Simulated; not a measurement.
# Run report: Cu₅B, single-point calculation

- system: Cu₅B (slab, 6 atoms in the cell)
- method: DFT PBEsol, scalar-relativistic, plane waves, PAW, no spin polarisation

The structure derives from an entry of the Crystallography Open Database. It belongs to a series of runs on one base structure; here: B lifted by +0.70 A from its best place. Figures and captions count atoms from 1; the log counts them from 0 in places.

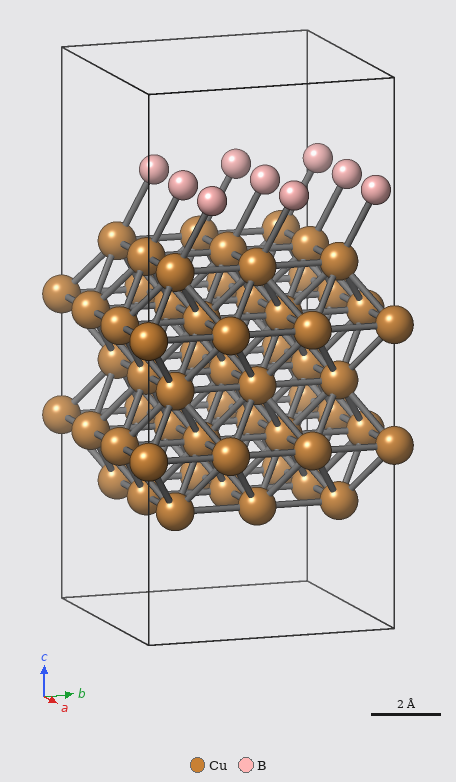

Figure 1. The structure (ball-and-stick view of the 3 × 3 repeat of the cell, with the vacuum cut short, seen slightly off an axis). An atom can appear more than once, as a periodic image.

### Input file
```yaml
crystal:
  lattice:
    - [2.5196845176, 0.0, 0.0]
    - [0.0, 2.5196845176, 0.0]
    - [0.0, 0.0, 26.1267440352]
  atoms:
    - { symbol: Cu, position: [0.5, 0.5, 0.325337133] }
    - { symbol: Cu, position: [0.0, 0.0, 0.3935310881] }
    - { symbol: Cu, position: [0.5, 0.5, 0.4617595493] }
    - { symbol: Cu, position: [0.0, 0.0, 0.5301405392] }
    - { symbol: Cu, position: [0.5, 0.5, 0.5961312211] }
    - { symbol: B, position: [0.8333333333, 0.8333333333, 0.6807231354] }
basis:
  ecutwfc: 420
kpoints:
  mp_grid: { grid: [11, 11, 1] }
hamiltonian:
  xc: pbesol
scf:
  occupations: { method: gaussian, width: 0.1 }
output:
  forces: true
  stress: true
  eigenvalues: true
  write_density: true
  write_potential: true
  elf: true
  volumetric_format: npy
efield:
  axis: 3
  dipole_correction: true
  ramp_width: 0.04
```

Machine: 2 threads of Intel Xeon (Granite Rapids), 32 GiB of memory available, shared host.

Launch command:
```bash
dft run input.yaml --threads 2 --pin off --max-ram 5120MiB --backend cpu --events-out ev --progress --plain --runs-dir out
```

### The program's output
```
Engine: dft, x86_64-unknown-linux-gnu
Pseudopotentials: kind: paw
Pseudopotential: Cu, paw, valence charge 19, recommended cutoff 420 eV (normal), Cu.paw
Pseudopotential: B, paw, valence charge 3, recommended cutoff 420 eV (normal), B.paw
Functional definition: PBEsol
  exchange = pbesol_x
  correlation = pbesol_c
Crystal: 6 atoms, lattice volume = 165.874 Å³
Basis set: ecut = 420 eV, 3215 PW (Γ), exchange–correlation on 36×36×360 points (8 copies of the dense FFT grid, shifted against one another)
Bands: 59, of which v1, the nominal top of the filled ones, is band 49 counted from 1 (48 counted from 0)
Symmetry: 2 space group operations
Space group: Cm (ITA 8), of the structure as read, at distance tolerance 5.5e-5 Å
k-points: 36 of 121 (time reversal used)
Non-local potential: Cu, projectors of the file, l = 0: 3, l = 1: 2, l = 2: 3, l = 3: 1
Non-local potential: B, projectors of the file, l = 0: 2, l = 1: 2, l = 2: 1
PAW form: soft (Blöchl's): semilocal exchange-correlation on the pseudo side does not see the compensation charge
PAW frozen core: Cu, regenerated for the run's functional, and the local potential with it (the file was generated under x = pbe(κ = 0.804, μ = 0.2195149727645171), c = pbe(β = 0.06672455060314922))
PAW frozen core: B, regenerated for the run's functional, and the local potential with it (the file was generated under x = pbe(κ = 0.804, μ = 0.2195149727645171), c = pbe(β = 0.06672455060314922))
PAW one-centre angular grid: Cu, 590 points (default); XC on 64 Gauss nodes
PAW one-centre angular grid: B, 110 points (default); XC on 64 Gauss nodes
Initial density: superposition of atomic densities (neutral atoms: chi_scale 0, normalization atom), corrected by the library's trained network
Initial wavefunctions: pseudopotential atomic-orbital guess
Functional: x = pbesol(κ = 0.804, μ = 0.12345679012345678), c = pbesol(β = 0.046)
SCF iter   1: F=—  HF=-33092.166797 eV  |F-HF|=—  |Δ(HF+E_count)|=         —  Δρ=1.08e-2  dr2=2.47e0  ethr=1.77e-3  p=-0.046 e·Å  D=-5.04e-2 V/Å  ΔV_dip=1.32 eV  dr2_dipole=1.41e0  V_vac-E_F(+/−)=5.70/4.39 eV  ⟨swp⟩=8.6  Hψ=9243  notcnv=0  defer=29
efield: sawtooth ramp at fractional position 0.9830 (placed from the atoms, in the widest stretch of the axis that holds none; the zero of the levels goes with the place), width 0.0400; the density the first Hamiltonian is built on has a dipole p = -0.046 e·Å; the dipole correction subtracts the counter field D = -5.04e-2 V/Å, which shifts the + side's vacuum level by +1.32 eV against the − side's; the planar-averaged density in the ramp window peaks in size at 3.7e-5 e/Å³
preconditioner: auto → LDOS  [insulator: Δε(μ)=0.108 eV  Ē_g=7.787 eV  σ=0.100 eV  W_gap=0.52  n_scr=24 (ndim 8)  ℏωp=22.0 eV  f_vac=0.537  D(μ)=1.72/eV (n_scr^D=10)  ε∞_Penn≈9.0  β→1.0]
SCF iter   2: F=—  HF=-33092.438857 eV  |F-HF|=—  |Δ(HF+E_count)|=   2.72e-1  Δρ=3.40e-2  dr2=2.22e0  ethr=1.77e-3  p=0.005 e·Å  D=5.57e-3 V/Å  ΔV_dip=-0.15 eV  dr2_dipole=8.01e-1  V_vac-E_F(+/−)=5.50/5.64 eV  ⟨swp⟩=2.4  Hψ=3695  notcnv=0  defer=110
SCF iter   3: F=—  HF=-33092.238340 eV  |F-HF|=—  |Δ(HF+E_count)|=   2.01e-1  Δρ=2.09e-2  dr2=1.21e0  ethr=1.77e-3  p=-0.005 e·Å  D=-5.29e-3 V/Å  ΔV_dip=0.14 eV  dr2_dipole=5.37e-1  V_vac-E_F(+/−)=5.55/5.41 eV  ⟨swp⟩=2.0  Hψ=2235  notcnv=0  defer=110
SCF iter   4: F=—  HF=-33092.106089 eV  |F-HF|=—  |Δ(HF+E_count)|=   1.32e-1  Δρ=1.64e-3  dr2=1.52e-2  ethr=1.23e-3  p=-0.030 e·Å  D=-3.32e-2 V/Å  ΔV_dip=0.87 eV  dr2_dipole=7.13e-3  V_vac-E_F(+/−)=5.67/4.81 eV  ⟨swp⟩=2.0  Hψ=3281  notcnv=0  defer=116
SCF iter   5: F=—  HF=-33092.104464 eV  |F-HF|=—  |Δ(HF+E_count)|=   1.62e-3  Δρ=1.33e-3  dr2=3.03e-3  ethr=1.55e-5  p=-0.030 e·Å  D=-3.26e-2 V/Å  ΔV_dip=0.85 eV  dr2_dipole=5.92e-5  V_vac-E_F(+/−)=5.69/4.84 eV  ⟨swp⟩=2.2  Hψ=3383  notcnv=0  defer=106
SCF iter   6: F=—  HF=-33092.104235 eV  |F-HF|=—  |Δ(HF+E_count)|=   2.30e-4  Δρ=3.37e-4  dr2=9.18e-4  ethr=3.09e-6  p=-0.031 e·Å  D=-3.35e-2 V/Å  ΔV_dip=0.87 eV  dr2_dipole=2.07e-4  V_vac-E_F(+/−)=5.70/4.82 eV  ⟨swp⟩=2.0  Hψ=2680  notcnv=0  defer=106
SCF iter   7: F=—  HF=-33092.104240 eV  |F-HF|=—  |Δ(HF+E_count)|=   5.72e-6  Δρ=3.07e-4  dr2=1.82e-4  ethr=9.37e-7  p=-0.032 e·Å  D=-3.48e-2 V/Å  ΔV_dip=0.91 eV  dr2_dipole=2.62e-5  V_vac-E_F(+/−)=5.71/4.80 eV  ⟨swp⟩=2.1  Hψ=2885  notcnv=0  defer=106
SCF iter   8: F=—  HF=-33092.104230 eV  |F-HF|=—  |Δ(HF+E_count)|=   1.03e-5  Δρ=1.24e-4  dr2=2.74e-5  ethr=1.86e-7  p=-0.032 e·Å  D=-3.50e-2 V/Å  ΔV_dip=0.91 eV  dr2_dipole=4.67e-6  V_vac-E_F(+/−)=5.71/4.80 eV  ⟨swp⟩=2.3  Hψ=2851  notcnv=0  defer=106
SCF iter   9: F=—  HF=-33092.104247 eV  |F-HF|=—  |Δ(HF+E_count)|=   1.74e-5  Δρ=3.84e-5  dr2=2.41e-6  ethr=2.80e-8  p=-0.032 e·Å  D=-3.50e-2 V/Å  ΔV_dip=0.91 eV  dr2_dipole=1.07e-8  V_vac-E_F(+/−)=5.72/4.80 eV  ⟨swp⟩=2.0  Hψ=2998  notcnv=0  defer=107
SCF iter  10: F=—  HF=-33092.104250 eV  |F-HF|=—  |Δ(HF+E_count)|=   2.13e-6  Δρ=2.84e-5  dr2=1.17e-6  ethr=2.46e-9  p=-0.032 e·Å  D=-3.50e-2 V/Å  ΔV_dip=0.91 eV  dr2_dipole=8.93e-8  V_vac-E_F(+/−)=5.72/4.80 eV  ⟨swp⟩=2.2  Hψ=3141  notcnv=0  defer=107
SCF iter  11: F=—  HF=-33092.104250 eV  |F-HF|=—  |Δ(HF+E_count)|=   2.30e-7  Δρ=1.59e-5  dr2=8.24e-7  ethr=1.19e-9  p=-0.032 e·Å  D=-3.51e-2 V/Å  ΔV_dip=0.92 eV  dr2_dipole=2.25e-7  V_vac-E_F(+/−)=5.72/4.80 eV  ⟨swp⟩=2.0  Hψ=2993  notcnv=0  defer=107
SCF iter  12: F=-33092.104250 eV  HF=-33092.104250 eV  |F-HF|=8.69e-8  |Δ(HF+E_count)|=   1.87e-7  Δρ=3.21e-6  dr2=3.23e-8  ethr=1.02e-10  p=-0.032 e·Å  D=-3.51e-2 V/Å  ΔV_dip=0.92 eV  dr2_dipole=2.63e-10  V_vac-E_F(+/−)=5.72/4.80 eV  ⟨swp⟩=18.4  Hψ=18710  notcnv=0
SCF 1 converged in 12 iterations: F = -33092.104250 eV  dr2 = 3.23e-8
  greatest PAW one-centre occupation: 1.000 electrons in one spin orbital (limit 2), on the Cu atom at site 0 (counted from 0), in its partial waves of l = 0
```

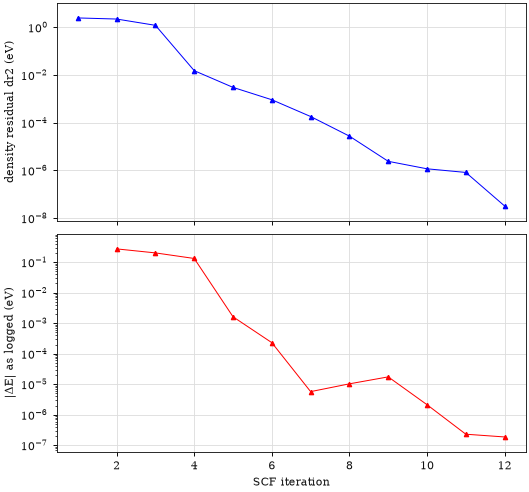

Figure 2. Convergence of the self-consistent field: density residual dr2 and size of the energy change against the SCF iteration. The residual falls at every step.

```
WARN: The input density's exchange-correlation potential varies sharply where the density is thin. Do not read a vacuum level from v_tot or v_xc, or from such a field of the output density. On a cell that repeats whose density bears no net charge and no dipole along the vacuum's axis use v_es (v_loc + v_h of the components); under efield.dipole_correction with no amplitude use v_es + v_field, which holds any external_charges[].barrier, or the levels of the report's work_function block, which leave it out; under a non-zero efield.amplitude the vacuum is tilted and has no level; on a cell that repeats and bears such a dipole with no correction it is tilted too, and efield.dipole_correction with no amplitude gives each side of its ramp a level where efield: is served; in a cell that repeats whose density bears a net charge (total_charge, or a fill off its count) it is curved and has none; of a slab under crystal.periodic whose density bears no net charge use v_es, which has a level on each side, short of where the two are joined; of another it falls or rises all the way out and has none; of a slab beside external_charges read slab_vacuum_level instead, which it has where they leave it neutral. The grid or the basis barely resolves most such structure, and the values can differ between equally converged runs; as a rule a tighter scf.convergence.dr2_threshold does not remove it. Where the density itself ripples (under the LDA too) a higher basis.ecutwfc lessens it. The files hold the spikes' plane waves up to the density's cutoff. Files: v_tot and the like, and their columns of v_z.tsv (output.write_potential); v_xc and the like, and their columns of v_comp_z.tsv (output.write_potential_components); where files of the output density stand in their place, no point of their own thin density is over the threshold below, and this is of outcome.potential() and, of a run that writes arrays (npy), the arrays of these names. Measured: with its Gaussian average of σ = 0.25 Å subtracted twice, the exchange-correlation potential is over 0.1 eV at 693 of the grid points where the equally averaged density (valence and model cores) is under 1e-3 e/Å³, and 0.190 eV at the most among them, at an averaged density of 2.7e-7 e/Å³. See output.write_potential in the manual, Limitations
SCF converged after 12 iterations
Free energy (F): -33092.104250 eV
Harris-Foulkes:  -33092.104250 eV  (|F-HF|=8.69e-8)
Internal energy: -33092.084682 eV  (E = F + TS)
E sigma→0 (E₀):  -33092.094466 eV
Entropy (-TS):   -0.019568 eV (-3.261 meV/atom)
Fermi energy:    3.240954 eV
Dipole field:    D = -0.035054 V/Å  (p = -0.032133 e·Å, saw-weighted, corrected)
Work function:   Φ+ = 5.7179 eV   Φ− = 4.8020 eV
Levels:          The Fermi level and band energies are counted from a zero that moves with the ramp; work functions are not
--- Per-component energies (eV) ---
  E_band       = -3067.334588
  E_kinetic    = 1533.524960
  E_local      = -269772.789685  (includes V_loc(G=0)·N_el)
  E_nonlocal   = 1974.869402
  E_hartree    = 133030.442548
  E_xc         = -470.746585
  E_vxc        = -606.710437  (∫ρ·V_xc dr)
  E_paw        = -8209.138763  (= ΣΔE_a)
  E_vpaw       = -2253.931746  (= ΣTr[D̂ρ^β])
  E_aug_tail   = 0.001207  (compensation charges beyond the density's cutoff)
  E_efield     = 0.000563  (sawtooth field / dipole correction)
  E_vefield    = -3.134467  (∫n·V_field dr)
  E_ewald      = 108820.705949
  E_core_change = 1.045722  (= ΣΔE_core)
  E_smearing   = -0.019568  (= −TS)
  E_closure    = -0.000000  (closes the sum)
  Σ components = -33092.104250   (vs F -33092.104250, Δ=0.00e0)
--- Forces (eV/Å), atoms counted from 1 ---
  atom   1  Cu    -0.00001878    -0.00001878     0.20518472
  atom   2  Cu     0.00000443     0.00000443    -0.23114680
  atom   3  Cu    -0.00163100    -0.00163100    -0.00441565
  atom   4  Cu    -0.00352188    -0.00352188    -0.21333658
  atom   5  Cu     0.09100925     0.09100925     1.35888261
  atom   6  B     -0.08584295    -0.08584295    -1.11514521
  max |Σ_I F_I| component: 2.31e-5 eV/Å
--- Stress (GPa, compression-positive) ---
       -5.006936       0.062037      -0.171752
        0.062037      -5.006936      -0.171752
       -0.171752      -0.171752      -2.230435
  P = ⅓ Tr σ = -4.0814 GPa (-40.814 kbar)
--- Band table (eV; the first three rows and the last of 36) ---
  k-point 0: bands = ["-109.1103", "-109.0353", "-109.0222", "-108.9127", "-108.5451", "-66.6462", "-66.6031", "-66.6029", "-66.5772", "-66.5288", "-66.5282", "-66.5190", "-66.5040", "-66.5034", "-66.4466", "-66.3971", "-66.3902", "-66.0587", "-66.0581", "-66.0446", "-6.1939", "-5.5161", "-4.5544", "-2.9707", "-1.8200", "-1.7156", "-1.2524", "-0.9175", "-0.4220", "-0.0354", "0.1728", "0.2626", "0.2657", "0.5865", "0.6063", "0.6532", "0.8674", "1.0056", "1.0985", "1.1063", "1.1123", "1.1765", "1.2643", "1.5014", "1.5610", "1.5649", "1.6451", "1.8351", "1.8357", "1.8814", "2.3973", "4.0435", "7.8959", "8.1383", "9.0674", "9.3915", "10.1890", "10.1949", "10.6734"]
  k-point 1: bands = ["-109.1098", "-109.0347", "-109.0219", "-108.9123", "-108.5447", "-66.6451", "-66.6100", "-66.6024", "-66.5760", "-66.5362", "-66.5277", "-66.5169", "-66.5086", "-66.5038", "-66.4469", "-66.4001", "-66.3912", "-66.0637", "-66.0580", "-66.0442", "-5.9935", "-5.3358", "-4.3780", "-2.8094", "-1.6933", "-1.6015", "-1.1973", "-0.8730", "-0.3965", "-0.0244", "0.1880", "0.2684", "0.2882", "0.4315", "0.5832", "0.6699", "0.8298", "0.9286", "0.9842", "1.0823", "1.0867", "1.2714", "1.3311", "1.3658", "1.4893", "1.5835", "1.6493", "1.7031", "1.7985", "1.8784", "2.8293", "4.4729", "8.0772", "8.3315", "9.2405", "9.3173", "9.5641", "10.2816", "10.8517"]
  k-point 2: bands = ["-109.1085", "-109.0330", "-109.0213", "-108.9111", "-108.5435", "-66.6424", "-66.6266", "-66.6006", "-66.5751", "-66.5514", "-66.5253", "-66.5220", "-66.5151", "-66.5042", "-66.4486", "-66.4102", "-66.3913", "-66.0779", "-66.0569", "-66.0430", "-5.4066", "-4.8074", "-3.8701", "-2.3839", "-1.3926", "-1.3045", "-1.0415", "-0.7232", "-0.2993", "-0.0345", "0.1878", "0.2957", "0.3453", "0.3541", "0.3919", "0.5202", "0.7122", "0.7946", "0.9717", "0.9839", "1.0773", "1.1559", "1.2255", "1.3262", "1.3723", "1.5192", "1.6568", "1.7460", "1.8609", "2.1840", "3.6063", "5.4292", "7.3180", "8.6127", "8.9328", "9.8596", "10.0298", "10.5322", "11.3683"]
  k-point 35: bands = ["-109.0985", "-109.0214", "-109.0142", "-108.9018", "-108.5340", "-66.6666", "-66.6664", "-66.6163", "-66.5938", "-66.5932", "-66.5593", "-66.5570", "-66.5519", "-66.5283", "-66.4736", "-66.4554", "-66.4167", "-66.1184", "-66.1179", "-66.0348", "-1.7038", "-1.5822", "-1.2892", "-1.2066", "-1.2001", "-1.0146", "-0.8081", "-0.7886", "-0.6059", "-0.1316", "-0.0984", "0.6456", "0.7356", "1.0656", "1.2553", "1.3357", "1.5068", "1.5170", "1.5596", "1.7030", "1.7050", "1.7697", "1.8022", "1.9004", "2.2038", "2.5565", "3.6042", "4.2965", "4.9217", "5.7136", "6.4503", "7.0001", "7.7810", "8.6987", "9.7407", "10.8851", "10.9316", "11.2670", "11.6425"]
```

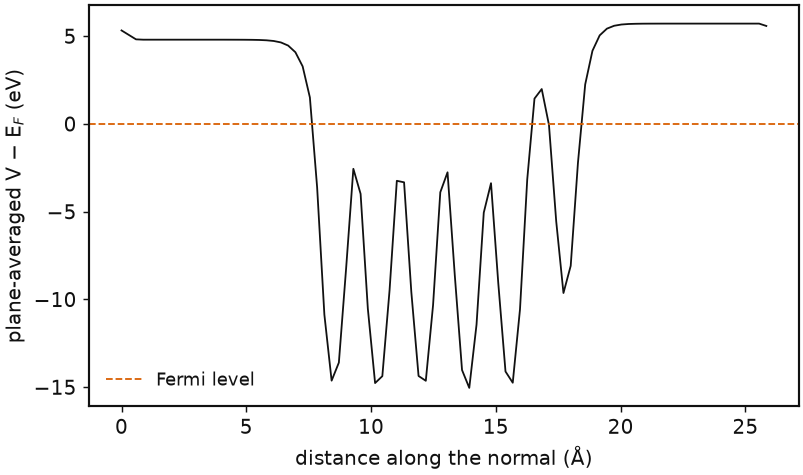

Figure 3. Plane average of the electrostatic potential energy of an electron across the cell, from the Fermi level. The vacuum level lies 5.72 eV above the Fermi level on the upper side and 4.80 eV on the lower.

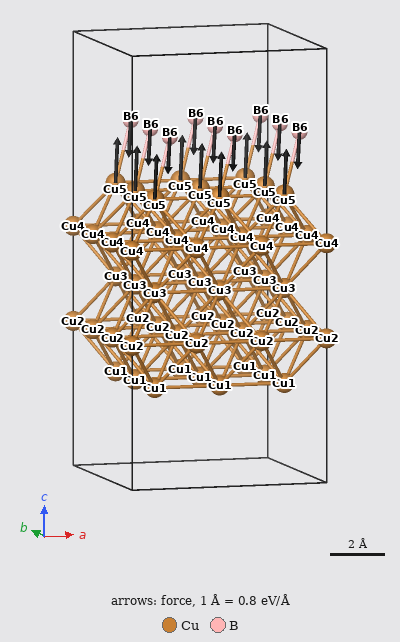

Figure 4. Forces on the atoms as black arrows (ball-and-stick view of the 3 × 3 repeat of the cell, with the vacuum cut short, seen slightly off an axis; atoms are numbered from 1 in the order of the input); the smallest are left out. The largest act on Cu5 (1.36 eV/Å); B6 (1.12 eV/Å). The geometry is not a stationary point of this energy.

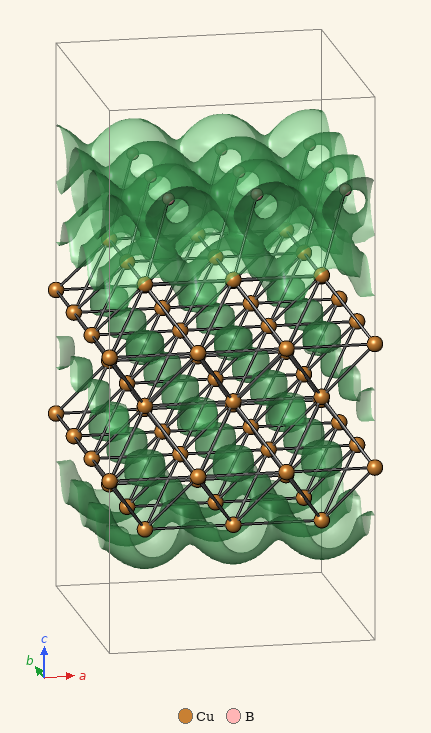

Figure 5. Isosurface of the valence charge density (pseudo) at 0.2 e/Å³ (green), seen slightly off an axis. Sticks mark near contacts. At this value the density is joined into sheets; it holds about 95 % of the electrons treated as valence (semicore included). On the grid the lowest density along these lines, outside the cores, is 0.31 e/Å³ (Cu–Cu, 2.48 Å), 0.25 e/Å³ (Cu–B, 2.51 Å) and 0.29 e/Å³ (Cu–Cu, 2.52 Å). In a PAW calculation such maps are meaningful between the atoms, not at the nuclei.

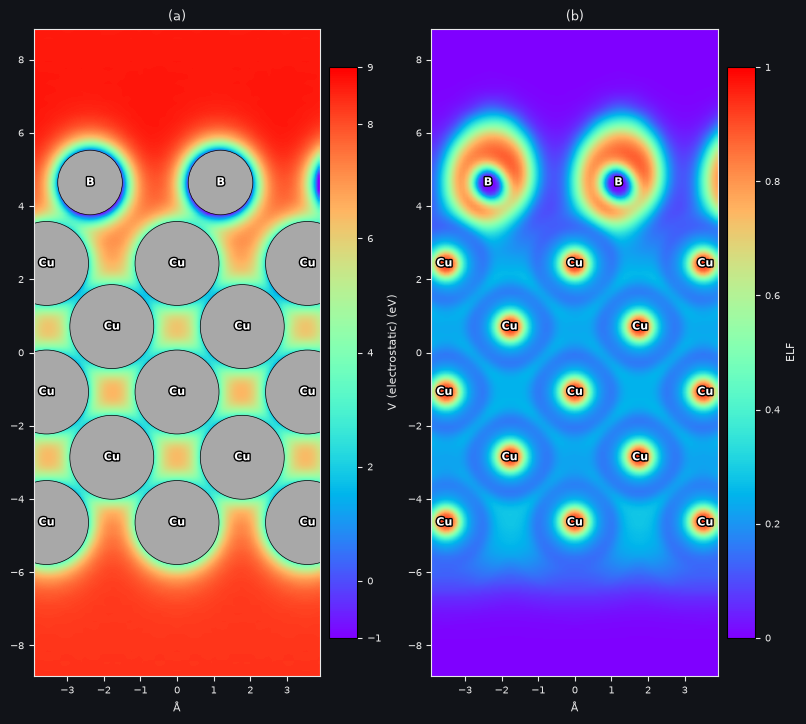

Figure 6. (a) electrostatic potential energy of an electron; (b) ELF on the (11̄0) plane of the calculation cell, a cut from vacuum to vacuum. Grey discs, where drawn, cover atomic cores. Cu–Cu (2.48 Å): the ELF is about 0.20 at the midpoint (no localised pair between them). Cu–B (2.51 Å): the ELF is about 0.35 at the midpoint. Cu–Cu (2.52 Å): the ELF is about 0.20 at the midpoint; no localised pair between them. The strong features right at Cu lie inside the PAW spheres (semicore, d or f shells) and say nothing about bonding.

### Results in brief

| quantity | value |
| --- | --- |
| outcome | converged |
| electrons treated | 98 |
| free energy | −33092.1043 eV |
| work function, top face | 5.72 eV |
| work function, bottom face | 4.80 eV |
| Fermi energy | 3.241 eV |
| gap on the k-point mesh | none (metallic) |
| work function (upper face) | 5.72 eV |
| largest force (length of the vector) | 1.365 eV/Å |
| wall time | 14 s (CPU time 27 s) |
| peak memory | 0.62 GiB |

### Notes

Warnings of the run: the exchange-correlation potential is rough where the density is thin.
